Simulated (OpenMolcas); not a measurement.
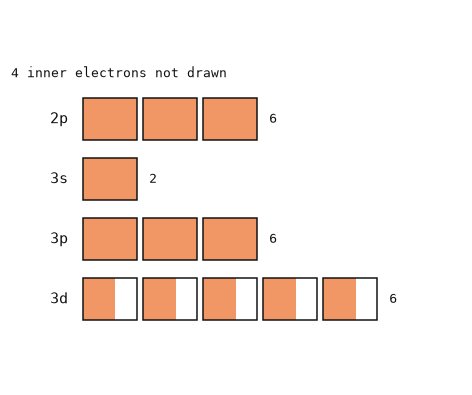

The outer shells of the leading configuration of the lowest level: a box for each of the 2l + 1 orbitals, shaded by the share of the shell that is filled, with the electron count at the right.

# Run report: Co³⁺, multiconfigurational calculation (part 1 of 2)

System: Co³⁺, among 6 point charges of −2 e at 1.71 Å, tetragonal octahedron (D4h), axial distortion 0.96, whose field is part of the energies.
Method: state-averaged CASSCF, active space 6 electrons in the shell 3d, basis ANO-RCC-VDZP, DKH2 scalar Hamiltonian, spin-orbit coupling by RASSI with atomic mean-field integrals (OpenMolcas).

**Input**
```
&GATEWAY
Coord
1

Co 0.0 0.0 0.0
Basis=ANO-RCC-VDZP
Group=XYZ
NoMove
AngMom=0.0 0.0 0.0
AMFI
XField
3 Angstrom 0
1.710000 0.000000 0.000000 -2.000000
0.000000 1.710000 0.000000 -2.000000
0.000000 0.000000 1.641600 -2.000000
&SEWARD
&RASSCF
FileOrb=start.orb
Symmetry=1
Spin=5
nActEl=6 0 0
Inactive=3 6
Ras2=5 0
CIRoot=5 5 1
SDav=5
CIMx=300
Iter=120 100
PrWF=0.3
OrbListing=Nothing
MaxOrb=0
SupSym
1
10 4 5 6 7 8 11 12 13 14 15
0
>>> COPY $Project.JobIph JOB001
&RASSCF
FileOrb=start.orb
Symmetry=1
Spin=3
nActEl=6 0 0
Inactive=3 6
Ras2=5 0
CIRoot=45 45 1
SDav=45
CIMx=300
Iter=120 100
PrWF=0.3
OrbListing=Nothing
MaxOrb=0
SupSym
1
10 4 5 6 7 8 11 12 13 14 15
0
>>> COPY $Project.JobIph JOB002
&RASSCF
FileOrb=start.orb
Symmetry=1
Spin=1
nActEl=6 0 0
Inactive=3 6
Ras2=5 0
CIRoot=50 50 1
SDav=50
CIMx=300
Iter=120 100
PrWF=0.3
OrbListing=Nothing
MaxOrb=0
SupSym
1
10 4 5 6 7 8 11 12 13 14 15
0
>>> COPY $Project.JobIph JOB003
&RASSI
NrOfJobIphs=3 5 45 50
1 2 3 4 5
1 2 3 4 5 6 7 8 9 10 11 12 13 14 15 16 17 18 19 20 21 22 23 24 25 26 27
28 29 30 31 32 33 34 35 36 37 38 39 40 41 42 43 44 45
1 2 3 4 5 6 7 8 9 10 11 12 13 14 15 16 17 18 19 20 21 22 23 24 25 26 27
28 29 30 31 32 33 34 35 36 37 38 39 40 41 42 43 44 45 46 47 48 49 50
IphNames
JOB001
JOB002
JOB003
EJob
SpinOrbit
DIPRint=1.0
SOCoupling=1000.0
Subsets=2
Property=9
'ANGMOM' 1 'ANGMOM' 2 'ANGMOM' 3 'MLTPL  1' 1 'MLTPL  1' 2 'MLTPL  1' 3
'AMFI' 1 'AMFI' 2 'AMFI' 3
SOProperty=3
'ANGMOM' 1 'ANGMOM' 2 'ANGMOM' 3
```

The file start.orb holds starting orbitals from an earlier step. A driver script formed the levels outside the program, from RASSI's spin-orbit matrix and the active-space energies, averaged over the components of each term or state.

Run as:
```bash
OMP_NUM_THREADS=1 MOLCAS_MEM=1689 MOLCAS_PROJECT=a pymolcas a.inp > a.log  # once for each step of the input, in one work folder
```

**Log (extracts)**
```
--- SEWARD ---
Basis set label: CO.ANO-RCC...5S4P2D1F.

      Electronic valence basis set:
      ------------------
      Associated Effective Charge  27.000000 au
      Associated Actual Charge     27.000000 au
      Nuclear Model: Point charge

      Shell  nPrim  nBasis  Cartesian Spherical Contaminant
         s      21       5        X
         p      15       4        X
         d      10       2                 X
         f       6       1                 X
                  Relativistic Douglas-Kroll-Hess integrals:
                    - DKH order of Hamiltonian: 2
                    - DKH order of Properties : 0
                  Atomic mean-field integrals
--- RASSCF ---
Wave function specifications:
      -----------------------------

      Number of closed shell electrons          18
      Number of electrons in active shells       6
      Max number of holes in RAS1 space          0
      Max nr of electrons in RAS3 space          0
      Number of inactive orbitals                9
      Number of active orbitals                  5
      Number of secondary orbitals              20
      Spin quantum number                      2.0
      State symmetry                             1
Orbital specifications:
      -----------------------

      Symmetry species                           1   2
                                                ag  au
      Frozen orbitals                            0   0
      Inactive orbitals                          3   6
      Active orbitals                            5   0
      RAS1 orbitals                              0   0
      RAS2 orbitals                              5   0
      RAS3 orbitals                              0   0
      Secondary orbitals                         7  13
      Deleted orbitals                           0   0
      Number of basis functions                 15  19
      Number of CSFs                             5
      Number of root(s) required                 5
      Iter CI   SX   CI       RASSCF       Energy    max ROT     max BLB   max BLB  Level Ln srch  Step   QN
          iter iter root      energy       change     param      element    value   shift minimum  type update
 Nr of preliminary CI iterations:   1
      Total energies have been shifted. Add                -1000.00 au
        1   1    6    0  -400.84012137    0.00E+00  -1.87E-01*   6  13 1  5.18E-01*  0.00   0.00    SX    NO
        2   1    7    0  -401.09260939   -2.52E-01*  9.10E-02    4  10 2  3.53E-01*  0.00   0.00    SX    NO
        3   1    6    0  -401.12163919   -2.90E-02* -6.78E-02    6  12 2 -1.85E-01*  0.00   0.00    SX    NO
        4   1    6    0  -401.13789420   -1.63E-02*  4.96E-02    5  11 2  1.45E-01*  0.00   0.00    SX    NO
        5   1    6    0  -401.14389325   -6.00E-03* -1.98E-02    6  12 2 -1.06E-01*  0.00   0.56    LS   YES
        6   1    5    0  -401.15327816   -9.38E-03* -2.42E-03    7  14 1  6.87E-03*  0.00   1.09    QN   YES
        7   1    4    0  -401.15335698   -7.88E-05* -5.90E-05    4  10 2  8.20E-04*  0.00   0.98    QN   YES
        8   1    4    0  -401.15335721   -2.29E-07* -9.04E-06    4  10 2  9.66E-05   0.00   1.14    QN   YES
        9   1    3    0  -401.15335722   -4.15E-09  -3.58E-07    7  14 1  7.27E-07   0.00   1.00    QN   YES
      Convergence after  9 iterations
       10   1    3    0  -401.15335722   -3.41E-12  -3.58E-07    6  13 1 -1.15E-07   0.00   1.00    QN   YES
      Natural orbitals and occupation numbers for root  1
      sym 1:   2.000000   1.000000   1.000000   1.000000   1.000000
      Natural orbitals and occupation numbers for root  2
      sym 1:   1.000000   2.000000   1.000000   1.000000   1.000000
      Natural orbitals and occupation numbers for root  3
      sym 1:   1.000000   2.000000   1.000000   1.000000   1.000000
::    RASSCF root number  1 Total energy:  -1401.17236846
::    RASSCF root number  2 Total energy:  -1401.16639733
::    RASSCF root number  3 Total energy:  -1401.16639733
::    RASSCF root number  4 Total energy:  -1401.13652060
::    RASSCF root number  5 Total energy:  -1401.12510237
--- RASSCF ---
Wave function specifications:
      -----------------------------

      Number of closed shell electrons          18
      Number of electrons in active shells       6
      Max number of holes in RAS1 space          0
      Max nr of electrons in RAS3 space          0
      Number of inactive orbitals                9
      Number of active orbitals                  5
      Number of secondary orbitals              20
      Spin quantum number                      1.0
      State symmetry                             1
Orbital specifications:
      -----------------------

      Symmetry species                           1   2
                                                ag  au
      Frozen orbitals                            0   0
      Inactive orbitals                          3   6
      Active orbitals                            5   0
      RAS1 orbitals                              0   0
      RAS2 orbitals                              5   0
      RAS3 orbitals                              0   0
      Secondary orbitals                         7  13
      Deleted orbitals                           0   0
      Number of basis functions                 15  19
      Number of CSFs                            45
      Number of root(s) required                45
      Iter CI   SX   CI       RASSCF       Energy    max ROT     max BLB   max BLB  Level Ln srch  Step   QN
          iter iter root      energy       change     param      element    value   shift minimum  type update
 Nr of preliminary CI iterations:   1
      Total energies have been shifted. Add                -1000.00 au
        1   1    4    0  -400.97505428    0.00E+00  -1.06E-02    6  13 1 -2.21E-02*  0.00   0.00    SX    NO
        2   1    5    0  -400.97557265   -5.18E-04* -5.93E-03    4  11 2 -2.30E-02*  0.00   0.00    SX    NO
        3   1    5    0  -400.97570410   -1.31E-04*  4.93E-03    6  12 2  1.48E-02*  0.00   0.00    SX    NO
        4   1    5    0  -400.97577768   -7.36E-05* -3.81E-03    4  11 2 -1.20E-02*  0.00   0.00    SX    NO
        5   1    5    0  -400.97582379   -4.61E-05*  1.65E-03    4  11 2  9.32E-03*  0.00   0.56    LS   YES
        6   1    4    0  -400.97589499   -7.12E-05*  1.55E-05    6  12 2  5.94E-05   0.00   1.01    QN   YES
        7   1    3    0  -400.97589499   -5.06E-09   4.05E-07    4  11 2 -2.69E-06   0.00   1.01    QN   YES
      Convergence after  7 iterations
        8   1    3    0  -400.97589499   -6.82E-12   4.05E-07    5  10 2 -4.89E-07   0.00   1.01    QN   YES
      Natural orbitals and occupation numbers for root  1
      sym 1:   1.069345   1.890585   0.098442   1.051044   1.890585
      Natural orbitals and occupation numbers for root  2
      sym 1:   1.897823   1.036745   0.119227   1.066111   1.880095
      Natural orbitals and occupation numbers for root  3
      sym 1:   1.897823   1.880095   1.036745   0.119227   1.066111
::    RASSCF root number  1 Total energy:  -1401.07202283
::    RASSCF root number  2 Total energy:  -1401.07042184
::    RASSCF root number  3 Total energy:  -1401.07042184
::    RASSCF root number  4 Total energy:  -1401.05702870
::    RASSCF root number  5 Total energy:  -1401.05702870
::    RASSCF root number  6 Total energy:  -1401.05567220
::    RASSCF root number  7 Total energy:  -1401.04647271
::    RASSCF root number  8 Total energy:  -1401.04606019
::    RASSCF root number  9 Total energy:  -1401.04606019
::    RASSCF root number 10 Total energy:  -1401.03549757
::    RASSCF root number 11 Total energy:  -1401.03123069
::    RASSCF root number 12 Total energy:  -1401.03053800
::    RASSCF root number 13 Total energy:  -1401.03053800
::    RASSCF root number 14 Total energy:  -1401.02941585
::    RASSCF root number 15 Total energy:  -1401.02739231
::    RASSCF root number 16 Total energy:  -1401.02739231
::    RASSCF root number 17 Total energy:  -1401.02477458
::    RASSCF root number 18 Total energy:  -1401.01160118
::    RASSCF root number 19 Total energy:  -1401.01141258
::    RASSCF root number 20 Total energy:  -1401.01020956
::    RASSCF root number 21 Total energy:  -1401.00955402
::    RASSCF root number 22 Total energy:  -1401.00955402
::    RASSCF root number 23 Total energy:  -1401.00483685
::    RASSCF root number 24 Total energy:  -1401.00483685
::    RASSCF root number 25 Total energy:  -1401.00218874
::    RASSCF root number 26 Total energy:  -1400.99804592
::    RASSCF root number 27 Total energy:  -1400.98802767
::    RASSCF root number 28 Total energy:  -1400.97743997
::    RASSCF root number 29 Total energy:  -1400.97743997
::    RASSCF root number 30 Total energy:  -1400.97512059
--- RASSCF ---
Wave function specifications:
      -----------------------------

      Number of closed shell electrons          18
      Number of electrons in active shells       6
      Max number of holes in RAS1 space          0
      Max nr of electrons in RAS3 space          0
      Number of inactive orbitals                9
      Number of active orbitals                  5
      Number of secondary orbitals              20
      Spin quantum number                      0.0
      State symmetry                             1
Orbital specifications:
      -----------------------

      Symmetry species                           1   2
                                                ag  au
      Frozen orbitals                            0   0
      Inactive orbitals                          3   6
      Active orbitals                            5   0
      RAS1 orbitals                              0   0
      RAS2 orbitals                              5   0
      RAS3 orbitals                              0   0
      Secondary orbitals                         7  13
      Deleted orbitals                           0   0
      Number of basis functions                 15  19
      Number of CSFs                            50
      Number of root(s) required                50
      Iter CI   SX   CI       RASSCF       Energy    max ROT     max BLB   max BLB  Level Ln srch  Step   QN
          iter iter root      energy       change     param      element    value   shift minimum  type update
 Nr of preliminary CI iterations:   1
      Total energies have been shifted. Add                -1000.00 au
        1   1    3    0  -400.88758335    0.00E+00  -5.19E-03    6  13 1 -1.09E-02*  0.00   0.00    SX    NO
        2   1    5    0  -400.88771193   -1.29E-04*  2.99E-03    6  12 2 -1.15E-02*  0.00   0.00    SX    NO
        3   1    5    0  -400.88774411   -3.22E-05*  2.49E-03    6  12 2  7.42E-03*  0.00   0.00    SX    NO
        4   1    5    0  -400.88776260   -1.85E-05*  1.93E-03    6  12 2 -6.05E-03*  0.00   0.00    SX    NO
        5   1    5    0  -400.88777410   -1.15E-05*  8.44E-04    6  12 2  4.71E-03*  0.00   0.56    LS   YES
        6   1    3    0  -400.88779237   -1.83E-05*  4.95E-06    6  13 1 -1.55E-05   0.00   1.00    QN   YES
        7   1    3    0  -400.88779237   -4.60E-10   2.73E-07    6  12 2 -2.02E-06   0.00   1.05    QN   YES
      Convergence after  7 iterations
        8   1    3    0  -400.88779237   -2.50E-12   2.73E-07    6  12 2 -2.71E-07   0.00   1.05    QN   YES
      Natural orbitals and occupation numbers for root  1
      sym 1:   1.930125   1.935496   0.093403   0.110851   1.930125
      Natural orbitals and occupation numbers for root  2
      sym 1:   1.002848   1.957413   0.080533   1.001793   1.957413
      Natural orbitals and occupation numbers for root  3
      sym 1:   1.936582   1.958605   0.999774   0.098500   1.006539
::    RASSCF root number  1 Total energy:  -1401.03916826
::    RASSCF root number  2 Total energy:  -1401.01824783
::    RASSCF root number  3 Total energy:  -1401.01689880
::    RASSCF root number  4 Total energy:  -1401.01689880
::    RASSCF root number  5 Total energy:  -1400.99721067
::    RASSCF root number  6 Total energy:  -1400.99521206
::    RASSCF root number  7 Total energy:  -1400.99521206
::    RASSCF root number  8 Total energy:  -1400.98814190
::    RASSCF root number  9 Total energy:  -1400.98111891
::    RASSCF root number 10 Total energy:  -1400.98000626
::    RASSCF root number 11 Total energy:  -1400.97504697
::    RASSCF root number 12 Total energy:  -1400.97504697
::    RASSCF root number 13 Total energy:  -1400.97126739
::    RASSCF root number 14 Total energy:  -1400.97016624
::    RASSCF root number 15 Total energy:  -1400.96759533
::    RASSCF root number 16 Total energy:  -1400.96759533
::    RASSCF root number 17 Total energy:  -1400.96556051
::    RASSCF root number 18 Total energy:  -1400.95359881
::    RASSCF root number 19 Total energy:  -1400.95124211
::    RASSCF root number 20 Total energy:  -1400.94667376
::    RASSCF root number 21 Total energy:  -1400.94667376
::    RASSCF root number 22 Total energy:  -1400.94654580
::    RASSCF root number 23 Total energy:  -1400.93787006
::    RASSCF root number 24 Total energy:  -1400.93787006
::    RASSCF root number 25 Total energy:  -1400.93152731
::    RASSCF root number 26 Total energy:  -1400.92582351
::    RASSCF root number 27 Total energy:  -1400.90690964
::    RASSCF root number 28 Total energy:  -1400.90633704
::    RASSCF root number 29 Total energy:  -1400.89167916
::    RASSCF root number 30 Total energy:  -1400.88925535
```

(Continued in part 2.) Outcome of the run: converged.

The OpenMolcas run behind this needed 21 s of wall time on one thread of Arm Neoverse V2. The host was shared, so the time is rough.
